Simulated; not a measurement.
# How the atoms sit in LaMg

LaMg in the cubic space group Pm3̄m; a = 3.910 Å. The picture shows the structure after relaxing cell and atoms with PBEsol.

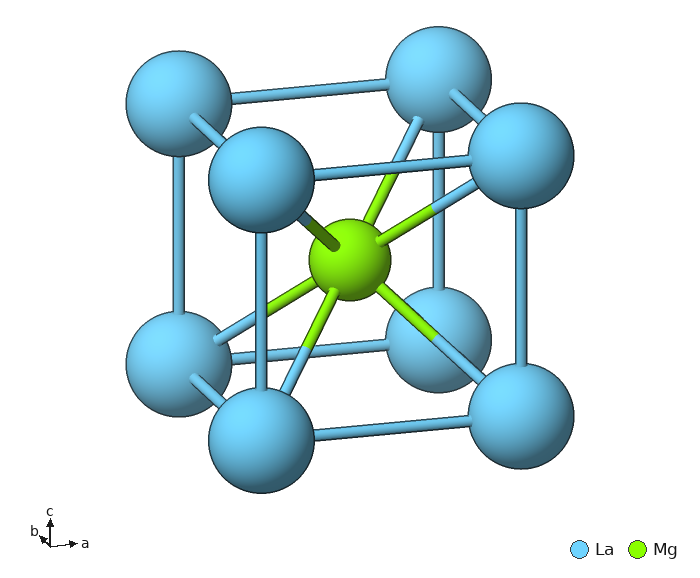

Around each La lie eight Mg and six La, eight at 3.39 Å and six at 3.91 Å. Around each Mg lie eight La, at the corners of a regular cube, 3.39 Å away.

With 1 formula unit in a cell of 59.8 Å³ the density is 4.53 g/cm³. The run says nothing on whether this crystal structure is the stable one.

The run (cell relaxation, PBEsol, LaMg, 4 atoms, k-mesh 7×10×7, cutoff 420 eV) took 2.1 min on 1 thread of Arm Neoverse V1, shared host.
